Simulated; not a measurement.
# Optical response of a layer of SnO2 (model structure)

Wanted: the polarisability per area and the absorbance of a SnO2 (model structure) sheet. The structure is a model built here, which may or may not match a known phase.

Program: an electronic-structure code. Level of theory: DFT, PBE, plane-wave PAW, default files, scalar-relativistic, independent-particle optical response without local fields. Results are calculated unless marked as measured.

## (1) Starting point

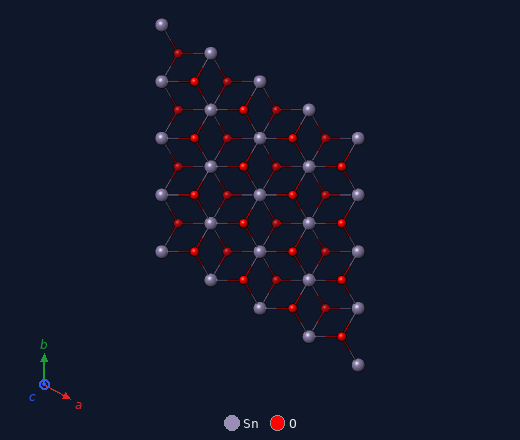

Start, viewed from above; tin purple, oxygen red. 4×4×1 cells are drawn. Some periodic images of atoms are drawn too.

The cell holds 3 atoms: 1 Sn and 2 O. Its edges and angles: a = 2.936 Å, b = 2.936 Å, c = 28.469 Å, α = 90.0°, β = 90.0°, γ = 120.0°. All S replaced by O in a single layer of SnS2. Vacuum lies along c. The height across the vacuum is the one that the program set for its solve, not the one typed.

## (2) Relaxation

Spectra hang on bond lengths, so the cell is first brought to its minimum.

This step: DFT, PBE, plane-wave PAW, default files, scalar-relativistic, relaxation.

input.yaml

```yaml
crystal:
  lattice:
    - [2.9364645, 0.0, 0.0]
    - [-1.46823225, 2.54305285, 0.0]
    - [0.0, 0.0, 18.92206428]
  atoms:
    - { symbol: Sn, position: [0.0, 0.0, 0.49999265] }
    - { symbol: O, position: [0.66666667, 0.33333333, 0.56168202] }
    - { symbol: O, position: [0.33333333, 0.66666667, 0.43831798] }
  periodic: [true, true, false]
kpoints:
  mp_grid: { grid: [10, 10, 1] }
scf:
  occupations: { method: fermi_dirac, width: 0.05 }
hamiltonian:
  xc: pbe
  pseudopotentials: { kind: paw }
output:
  forces: true
  stress: true
relax:
  f_tol: 0.02
  max_steps: 50
  cell: {}
```

Command:

```
> dft run input.yaml --threads 4 --pin off --max-ram 8192MiB --backend cpu --events-out ev --progress --plain --runs-dir out
```

Numbers of over 12 decimals in the logs are rounded to 6 here.

The log of the run:

```text
Warning: crystal.periodic: the lattice vector that does not repeat stood 0.000° off the slab's normal, 18.922 Å along it as the deck builds it. The run solves the slab on a vector along the normal, 28.469 Å long, with every atom where it was (on the deck's vector they left 16.59 Å outside them, and the widest stretch free of ions among them is 1.17 Å). A fractional position that the run reports is one of the run's ce [...]
Warning: the atoms were moved onto the symmetric positions of the space group found under crystal.symmetry.tolerance 1.0e-5 (fractional; no operation is sought that the atoms, as they stand in a round, miss by more than twice it, and no atom is moved by as much as it), and the run uses the moved positions. Before a round's move an operation carried an atom to 1.85e-4 Å from where it should land, the largest such dist [...]
crystal.periodic: the lattice vector that does not repeat stood 0.000° off the slab's normal, 18.922 Å along it as the deck builds it. The run solves the slab on a vector along the normal, 28.469 Å long, with every atom where it was (on the deck's vector they left 16.59 Å outside them, and the widest stretch free of ions among them is 1.17 Å). A fractional position that the run reports is one of the run's cell, which [...]
Engine: dft, x86_64-unknown-linux-gnu
Pseudopotentials: kind: paw
Pseudopotential: Sn, paw, valence charge 14, recommended cutoff 420 eV (normal), Sn.paw
Pseudopotential: O, paw, valence charge 6, recommended cutoff 420 eV (normal), O.paw
Functional definition: PBE
  parameter kappa = 0.804
  parameter beta = 0.066725
  exchange = pbe_x(kappa = kappa, mu = beta*pi^2/3)
  correlation = pbe_c(beta = beta)
Crystal: 3 atoms, lattice volume = 212.592 Å³
Basis set: ecut = 420 eV, 4115 PW (Γ), exchange–correlation on 40×40×384 points (8 copies of the dense FFT grid, shifted against one another)
Bands: 17, of which v1, the nominal top of the filled ones, is band 13 counted from 1 (12 counted from 0)
Symmetry: 12 space group operations
Space group: P-3m1 (ITA 164), of the structure as read, at distance tolerance 6.0e-5 Å
k-points: 14 of 100
Non-local potential: Sn, projectors of the file, l = 0: 2, l = 1: 2, l = 2: 2, l = 3: 2
Non-local potential: O, projectors of the file, l = 0: 2, l = 1: 2, l = 2: 1
PAW form: soft (Blöchl's): semilocal exchange-correlation on the pseudo side does not see the compensation charge
PAW one-centre angular grid: Sn, 590 points (default); XC on 64 Gauss nodes
PAW one-centre angular grid: O, 110 points (default); XC on 64 Gauss nodes
Initial density: superposition of atomic densities (neutral atoms: chi_scale 0, normalization atom), corrected by the library's trained network
Initial wavefunctions: pseudopotential atomic-orbital guess
Functional: x = pbe(κ = 0.804, μ = 0.219515), c = pbe(β = 0.066725)
SCF iter   1: F=—  HF=-7157.610918 eV  |F-HF|=—  |Δ(HF+E_count)|=         —  Δρ=2.24e-3  dr2=7.36e-3  ethr=1.77e-3  ⟨swp⟩=14.7  Hψ=2428  notcnv=0
preconditioner: auto → none  [insulator: Δε(μ)=3.708 eV  Ē_g=20.155 eV  σ=0.050 eV  W_gap=1.00  n_scr=16 (ndim 8)  ℏωp=13.0 eV  f_vac=0.814  D(μ)=0.00/eV (n_scr^D=0)  ε∞_Penn≈1.4]
SCF iter   2: F=—  HF=-7157.610204 eV  |F-HF|=—  |Δ(HF+E_count)|=   7.13e-4  Δρ=1.27e-3  dr2=2.12e-3  ethr=2.83e-5  ⟨swp⟩=4.1  Hψ=877  notcnv=0
SCF iter   3: F=—  HF=-7157.609798 eV  |F-HF|=—  |Δ(HF+E_count)|=   4.06e-4  Δρ=4.91e-4  dr2=2.60e-4  ethr=8.17e-6  ⟨swp⟩=3.6  Hψ=505  notcnv=0
SCF iter   4: F=—  HF=-7157.609986 eV  |F-HF|=—  |Δ(HF+E_count)|=   1.88e-4  Δρ=1.28e-4  dr2=2.17e-5  ethr=9.99e-7  ⟨swp⟩=3.4  Hψ=570  notcnv=0
SCF iter   5: F=—  HF=-7157.610077 eV  |F-HF|=—  |Δ(HF+E_count)|=   9.10e-5  Δρ=4.37e-5  dr2=2.69e-6  ethr=8.36e-8  ⟨swp⟩=3.9  Hψ=645  notcnv=0
SCF iter   6: F=—  HF=-7157.610090 eV  |F-HF|=—  |Δ(HF+E_count)|=   1.29e-5  Δρ=8.60e-6  dr2=1.26e-7  ethr=1.03e-8  ⟨swp⟩=3.1  Hψ=621  notcnv=0
SCF iter   7: F=-7157.610090 eV  HF=-7157.610090 eV  |F-HF|=1.48e-8  |Δ(HF+E_count)|=   4.69e-8  Δρ=3.32e-6  dr2=2.60e-8  ethr=3.85e-10  ⟨swp⟩=7.8  Hψ=1260  notcnv=0
SCF 1 converged in 7 iterations: F = -7157.610090 eV  dr2 = 2.60e-8
  greatest PAW one-centre occupation: 0.997 electrons in one spin orbital (limit 2), on the Sn atom at site 0 (counted from 0), in its partial waves of l = 2
relax step   1: F+E_penalty+E_count = -7157.61008996 eV  Δ(F+E_penalty+E_count) = +0.000e0 eV  max|allowed force component| = 2.825e-1 eV/Å  Δτ_max = 0.0000 Å  P = +20.596 N/m  Ω = 212.592 Å³  fix = [c, alpha, beta]  reactions: c +0.000 N/m  (7 SCF iters, dr2 threshold 1.00e-7 eV, accepted)
Crystal: 3 atoms, lattice volume = 233.875 Å³
Basis set: ecut = 420 eV, 4523 PW (Γ), exchange–correlation on 40×40×384 points (8 copies of the dense FFT grid, shifted against one another)
Initial density: handed on by an earlier stage of this run
Initial wavefunctions: those handed on with the density
iter 1 solved again at ethr=3.36e-4 eV; its pass at ethr=3.10e-3 eV (dr2=8.74e-2 eV) is discarded
SCF iter   1: F=—  HF=-7158.305484 eV  |F-HF|=—  |Δ(HF+E_count)|=         —  Δρ=5.76e-3  dr2=8.81e-2  ethr=3.36e-4  ⟨swp⟩=2.5  Hψ=2343  notcnv=0
preconditioner: auto → none  [insulator: Δε(μ)=3.309 eV  Ē_g=19.793 eV  σ=0.050 eV  W_gap=1.00  n_scr=16 (ndim 8)  ℏωp=12.4 eV  f_vac=0.820  D(μ)=0.00/eV (n_scr^D=0)  ε∞_Penn≈1.4]
SCF iter   2: F=—  HF=-7158.279016 eV  |F-HF|=—  |Δ(HF+E_count)|=   2.65e-2  Δρ=2.90e-3  dr2=9.57e-3  ethr=3.36e-4  ⟨swp⟩=3.1  Hψ=454  notcnv=0
SCF iter   3: F=—  HF=-7158.277786 eV  |F-HF|=—  |Δ(HF+E_count)|=   1.23e-3  Δρ=1.12e-3  dr2=2.18e-3  ethr=3.68e-5  ⟨swp⟩=3.1  Hψ=567  notcnv=0
SCF iter   4: F=—  HF=-7158.277447 eV  |F-HF|=—  |Δ(HF+E_count)|=   3.39e-4  Δρ=4.72e-4  dr2=1.62e-4  ethr=8.40e-6  ⟨swp⟩=3.2  Hψ=458  notcnv=0
SCF iter   5: F=—  HF=-7158.277528 eV  |F-HF|=—  |Δ(HF+E_count)|=   8.15e-5  Δρ=8.19e-5  dr2=1.05e-5  ethr=6.24e-7  ⟨swp⟩=3.9  Hψ=544  notcnv=0
SCF iter   6: F=—  HF=-7158.277528 eV  |F-HF|=—  |Δ(HF+E_count)|=   8.96e-7  Δρ=2.55e-5  dr2=7.27e-7  ethr=4.04e-8  ⟨swp⟩=3.6  Hψ=559  notcnv=0
SCF iter   7: F=-7158.277528 eV  HF=-7158.277528 eV  |F-HF|=5.67e-8  |Δ(HF+E_count)|=   4.04e-7  Δρ=7.14e-6  dr2=7.88e-8  ethr=1.15e-9  ⟨swp⟩=8.1  Hψ=1261  notcnv=0
SCF 2 converged in 7 iterations: F = -7158.277528 eV  dr2 = 7.88e-8
  greatest PAW one-centre occupation: 0.996 electrons in one spin orbital (limit 2), on the Sn atom at site 0 (counted from 0), in its partial waves of l = 2
relax step   2: F+E_penalty+E_count = -7158.27752791 eV  Δ(F+E_penalty+E_count) = -6.674e-1 eV  max|allowed force component| = 2.801e-2 eV/Å  Δτ_max = 0.0855 Å  P = +8.344 N/m  Ω = 233.875 Å³  energy of the carried Pulay correction = -1.828e-2 eV  fix = [c, alpha, beta]  reactions: c +0.000 N/m  (7 SCF iters, dr2 threshold 3.00e-7 eV, accepted)
Crystal: 3 atoms, lattice volume = 249.314 Å³
Basis set: ecut = 420 eV, 4907 PW (Γ), exchange–correlation on 40×40×384 points (8 copies of the dense FFT grid, shifted against one another)
iter 1 solved again at ethr=1.75e-4 eV; its pass at ethr=3.10e-3 eV (dr2=4.55e-2 eV) is discarded
SCF iter   1: F=—  HF=-7158.436935 eV  |F-HF|=—  |Δ(HF+E_count)|=         —  Δρ=4.12e-3  dr2=4.56e-2  ethr=1.75e-4  ⟨swp⟩=3.1  Hψ=2304  notcnv=0
preconditioner: auto → none  [insulator: Δε(μ)=2.825 eV  Ē_g=19.412 eV  σ=0.050 eV  W_gap=1.00  n_scr=16 (ndim 8)  ℏωp=12.0 eV  f_vac=0.822  D(μ)=0.00/eV (n_scr^D=0)  ε∞_Penn≈1.4]
SCF iter   2: F=—  HF=-7158.424810 eV  |F-HF|=—  |Δ(HF+E_count)|=   1.21e-2  Δρ=2.22e-3  dr2=6.12e-3  ethr=1.75e-4  ⟨swp⟩=2.9  Hψ=433  notcnv=0  defer=1
SCF iter   3: F=—  HF=-7158.423824 eV  |F-HF|=—  |Δ(HF+E_count)|=   9.86e-4  Δρ=8.10e-4  dr2=9.82e-4  ethr=2.36e-5  ⟨swp⟩=2.8  Hψ=514  notcnv=0
SCF iter   4: F=—  HF=-7158.423759 eV  |F-HF|=—  |Δ(HF+E_count)|=   6.47e-5  Δρ=3.78e-4  dr2=1.81e-4  ethr=3.78e-6  ⟨swp⟩=3.0  Hψ=400  notcnv=0
SCF iter   5: F=—  HF=-7158.423853 eV  |F-HF|=—  |Δ(HF+E_count)|=   9.33e-5  Δρ=9.24e-5  dr2=1.29e-5  ethr=6.96e-7  ⟨swp⟩=3.3  Hψ=478  notcnv=0
SCF iter   6: F=—  HF=-7158.423854 eV  |F-HF|=—  |Δ(HF+E_count)|=   1.06e-6  Δρ=1.89e-5  dr2=4.87e-7  ethr=4.98e-8  ⟨swp⟩=3.1  Hψ=531  notcnv=0
SCF iter   7: F=-7158.423854 eV  HF=-7158.423854 eV  |F-HF|=2.47e-8  |Δ(HF+E_count)|=   1.75e-7  Δρ=4.17e-6  dr2=2.46e-8  ethr=1.15e-9  ⟨swp⟩=7.6  Hψ=1227  notcnv=0
SCF 3 converged in 7 iterations: F = -7158.423854 eV  dr2 = 2.46e-8
relax step   3: F+E_penalty+E_count = -7158.42385386 eV  Δ(F+E_penalty+E_count) = -1.463e-1 eV  max|allowed force component| = 6.443e-2 eV/Å  Δτ_max = 0.0537 Å  P = +1.388 N/m  Ω = 249.314 Å³  energy of the carried Pulay correction = -3.049e-2 eV  fix = [c, alpha, beta]  reactions: c +0.000 N/m  (7 SCF iters, dr2 threshold 3.00e-7 eV, accepted)
[...]
relax step   4: F+E_penalty+E_count = -7158.42590184 eV  Δ(F+E_penalty+E_count) = -2.048e-3 eV  max|allowed force component| = 2.612e-2 eV/Å  Δτ_max = 0.0053 Å  P = +0.161 N/m  Ω = 252.035 Å³  energy of the carried Pulay correction = -3.256e-2 eV  fix = [c, alpha, beta]  reactions: c +0.000 N/m  (6 SCF iters, dr2 threshold 3.00e-7 eV, accepted)
[...]
relax step   5: F+E_penalty+E_count = -7158.42579625 eV  Δ(F+E_penalty+E_count) = +1.056e-4 eV  max|allowed force component| = 5.008e-3 eV/Å  Δτ_max = 0.0008 Å  P = +0.010 N/m  Ω = 252.267 Å³  energy of the carried Pulay correction = -3.273e-2 eV  fix = [c, alpha, beta]  reactions: c +0.000 N/m  (4 SCF iters, dr2 threshold 4.27e-8 eV, accepted)
[...]
relax step   6: F+E_penalty+E_count = -7158.51393464 eV  Δ(F+E_penalty+E_count) = -8.814e-2 eV  max|allowed force component| = 1.554e-2 eV/Å  Δτ_max = 0.0000 Å  P = +1.555 N/m  Ω = 252.267 Å³  fix = [c, alpha, beta]  reactions: c +0.000 N/m  stress off target by 1.55e0 N/m on what of the cell is left free  SCF on the basis re-selected at this cell (its energy is not comparable with the rows above)  (8 SCF iters)
[...]
relax step   7: F+E_penalty+E_count = -7158.51802222 eV  Δ(F+E_penalty+E_count) = -4.088e-3 eV  max|allowed force component| = 3.795e-4 eV/Å  Δτ_max = 0.0094 Å  P = +0.264 N/m  Ω = 255.960 Å³  energy of the carried Pulay correction = -3.071e-3 eV  fix = [c, alpha, beta]  reactions: c +0.000 N/m  (5 SCF iters, dr2 threshold 3.00e-7 eV, accepted)
[...]
relax step   8: F+E_penalty+E_count = -7158.51756007 eV  Δ(F+E_penalty+E_count) = +4.621e-4 eV  max|allowed force component| = 2.233e-4 eV/Å  Δτ_max = 0.0022 Å  P = +0.007 N/m  Ω = 256.747 Å³  energy of the carried Pulay correction = -3.767e-3 eV  fix = [c, alpha, beta]  reactions: c +0.000 N/m  (5 SCF iters, dr2 threshold 1.15e-7 eV, accepted)
iter 1 solved again at ethr=1.16e-7 eV; its pass at ethr=3.10e-3 eV (dr2=3.01e-5 eV) is discarded
SCF iter   1: F=—  HF=-7158.520878 eV  |F-HF|=—  |Δ(HF+E_count)|=         —  Δρ=7.85e-5  dr2=1.76e-6  ethr=1.16e-7  ⟨swp⟩=6.5  Hψ=3354  notcnv=0
preconditioner: auto → none  [insulator: Δε(μ)=2.626 eV  Ē_g=19.164 eV  σ=0.050 eV  W_gap=1.00  n_scr=16 (ndim 8)  ℏωp=11.8 eV  f_vac=0.821  D(μ)=0.00/eV (n_scr^D=0)  ε∞_Penn≈1.4]
SCF iter   2: F=—  HF=-7158.521243 eV  |F-HF|=—  |Δ(HF+E_count)|=   3.65e-4  Δρ=3.73e-5  dr2=6.05e-7  ethr=6.76e-9  ⟨swp⟩=3.4  Hψ=502  notcnv=0
SCF iter   3: F=—  HF=-7158.521405 eV  |F-HF|=—  |Δ(HF+E_count)|=   1.63e-4  Δρ=1.70e-5  dr2=1.54e-7  ethr=2.33e-9  ⟨swp⟩=3.0  Hψ=473  notcnv=0
SCF iter   4: F=—  HF=-7158.521466 eV  |F-HF|=—  |Δ(HF+E_count)|=   6.11e-5  Δρ=1.61e-6  dr2=1.45e-9  ethr=5.91e-10  ⟨swp⟩=3.5  Hψ=564  notcnv=0
SCF iter   5: F=—  HF=-7158.521468 eV  |F-HF|=—  |Δ(HF+E_count)|=   1.55e-6  Δρ=2.74e-7  dr2=6.85e-11  ethr=5.58e-12  ⟨swp⟩=3.4  Hψ=548  notcnv=0
SCF iter   6: F=-7158.521468 eV  HF=-7158.521468 eV  |F-HF|=6.11e-10  |Δ(HF+E_count)|=   4.61e-8  Δρ=5.60e-8  dr2=6.57e-12  ethr=1.00e-12  ⟨swp⟩=11.1  Hψ=1725  notcnv=0
SCF 9 converged in 6 iterations: F = -7158.521468 eV  dr2 = 6.57e-12
relax step   9: F+E_penalty+E_count = -7158.52146783 eV  Δ(F+E_penalty+E_count) = -3.908e-3 eV  max|allowed force component| = 2.344e-4 eV/Å  Δτ_max = 0.0000 Å  P = +0.026 N/m  Ω = 256.747 Å³  fix = [c, alpha, beta]  reactions: c +0.000 N/m  stress off target by 2.63e-2 N/m on what of the cell is left free  SCF on the basis re-selected at this cell (its energy is not comparable with the rows above)  (6 SCF iters)
basis re-selected at this cell: Δ(F+E_penalty+E_count) = -3.908e-3 eV, ΔP = +0.019 N/m vs the last step (what re-selecting the basis moved, of the pressure what is left beyond the Pulay correction that the steps carried, after the strain that the cell walked since its last selection, with what the two solves' SCF thresholds leave and, on support functions, any second-order correction that the steps lacked; it is no m [...]
SCF converged after 6 iterations
Free energy (F): -7158.521468 eV
Harris-Foulkes:  -7158.521468 eV  (|F-HF|=6.11e-10)
Internal energy: -7158.521468 eV  (E = F + TS)
E sigma→0 (E₀):  -7158.521468 eV
Fermi energy:    -6.931129 eV
--- Per-component energies (eV) ---
  E_band       = -503.934289
  E_kinetic    = 537.634615
  E_local      = -43116.768865  (includes V_loc(G=0)·N_el)
  E_nonlocal   = 66.362449
  E_hartree    = 21366.034981
  E_xc         = -526.977890
  E_vxc        = -281.120567  (∫ρ·V_xc dr)
  E_paw        = -4462.364021  (= ΣΔE_a)
  E_vpaw       = -442.116882  (= ΣTr[D̂ρ^β])
  E_aug_tail   = 0.004818  (compensation charges beyond the density's cutoff)
  E_ewald      = 18977.552445
  E_smearing   = -0.000000  (= −TS)
  E_closure    = 0.000000  (closes the sum)
  Σ components = -7158.521468   (vs F -7158.521468, Δ=0.00e0)
--- Forces (eV/Å), atoms counted from 1 ---
  atom   1  Sn     0.00000000     0.00000000     0.00000000
  atom   2  O      0.00000000    -0.00000000    -0.00023437
  atom   3  O      0.00000000     0.00000000     0.00023437
  max |Σ_I F_I| component: 1.85e-17 eV/Å
--- 2D stress c σ (N/m, compression-positive) ---
        0.026273       0.000000      -0.000000
       -0.000000       0.026273      -0.000000
       -0.000000      -0.000000       0.000000
  P = ½ c Tr σ = 0.0263 N/m
--- Relaxed structure (7 steps of the walk, 7 accepted, 2 SCFs on fresh bases) ---
  F+E_penalty+E_count = -7158.52146783 eV   max|allowed force component| = 2.344e-4 eV/Å   (the final SCF, on the basis selected at the relaxed cell)
  cell:  # Å, volume = 256.7472 Å³
    - [3.227041, 0, 0]
    - [-1.613520, 2.794699, 0]
    - [0, 0, 28.468605]
  atoms:
    - { symbol: Sn, position: [0, 0, 0.332331] }
    - { symbol: O, position: [0.666667, 0.333333, 0.367876] }
    - { symbol: O, position: [0.333333, 0.666667, 0.296785] }
```

It took 8.8 s on 4 threads of AMD EPYC 7B13 (Zen 3), shared host; peak memory 0.59 GiB.

With the open boundary the program solves in a cell lengthened to 28.5 Å along the normal; volumes below are of that cell.

Relaxation path:

```tsv
step	energy less that of the first step (eV)	largest force component (eV/Å)	volume (Å³)
1	0.0000	0.2825	212.59
2	-0.6674	0.0280	233.87
3	-0.8138	0.0644	249.31
4	-0.8158	0.0261	252.03
5	-0.8157	0.0050	252.27
6*	-0.9038	0.0155	252.27
7	-0.9079	0.0004	255.96
8	-0.9075	0.0002	256.75
9*	-0.9114	0.0002	256.75
```

Relaxation steps marked * repeat the geometry before them on a plane-wave basis chosen anew for their cell, so energy and pressure can jump there.

The run keeps the 12 symmetry operations that it works with, so distortions that break them were not tested.

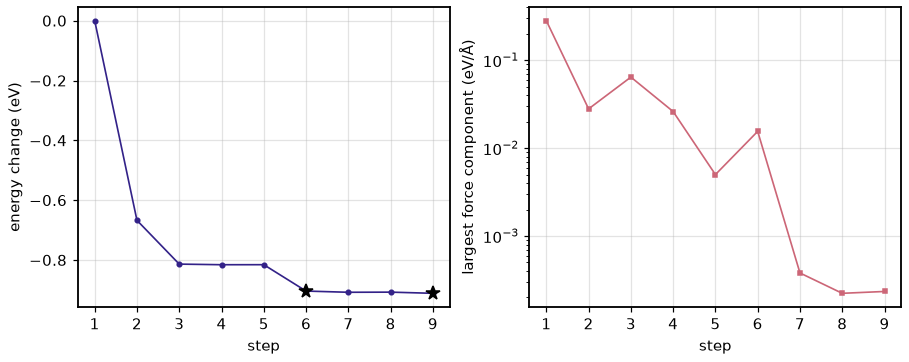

Energy and largest force along the relaxation. Stars mark steps on a basis chosen anew.

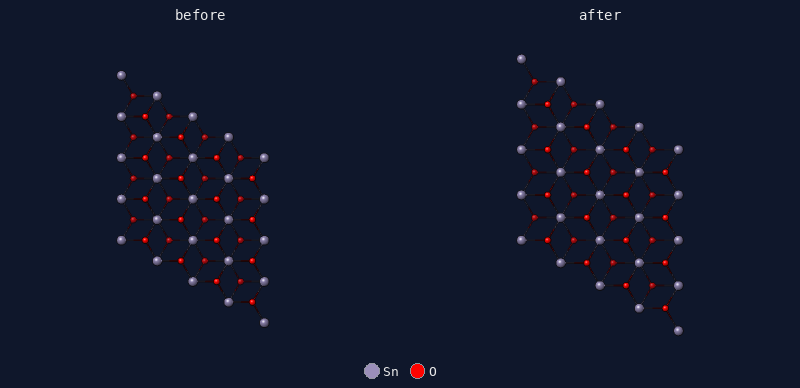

The structure before and after the relaxation, drawn at the same scale.

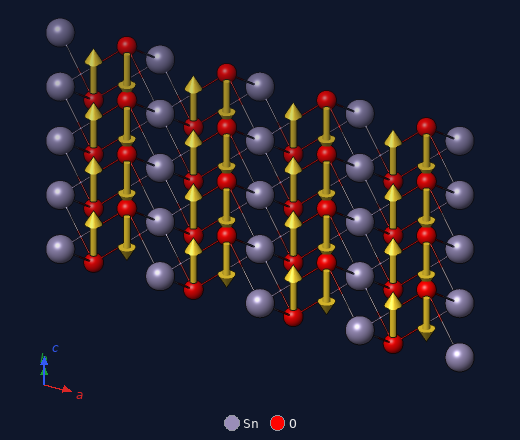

Displacements in the relaxation, exaggerated, measured against the changing cell; the longest in the cell stands for 0.16 Å. 4×4×1 cells are drawn. Some periodic images of atoms are drawn too.

```tsv
cell as run	before	after	change
a (Å)	2.936	3.227	+9.9 %
b (Å)	2.936	3.227	+9.9 %
```

The atoms that moved most (Å, along periodic axes as changes of fractional coordinates times the final cell, across vacuum about the mean position):

```tsv
atom	dx	dy	dz	length
O2	0.000	0.000	-0.155	0.155
O3	0.000	0.000	0.155	0.155
```

The relaxed structure:

```
Sn O
1.0
     3.22704    0.00000    0.00000
    -1.61352    2.79470    0.00000
     0.00000    0.00000   28.46860
Sn O
1 2
Direct
  0.00000 0.00000 0.33233
  0.66667 0.33333 0.36788
  0.33333 0.66667 0.29679
```

The relaxation ends with a largest force component of 2.3e-4 eV/Å.

[end of part 1 of 2]

[Logs are printed without paths, hosts, clocks, repeated set-up lines and the standing remarks that a program may print on its own settings, such as how far it seeks lower states.]

[Hosts, paths, dates, database ids (printed as entryN), source tags and the programs' standing remarks are cut or masked in the printed files.]
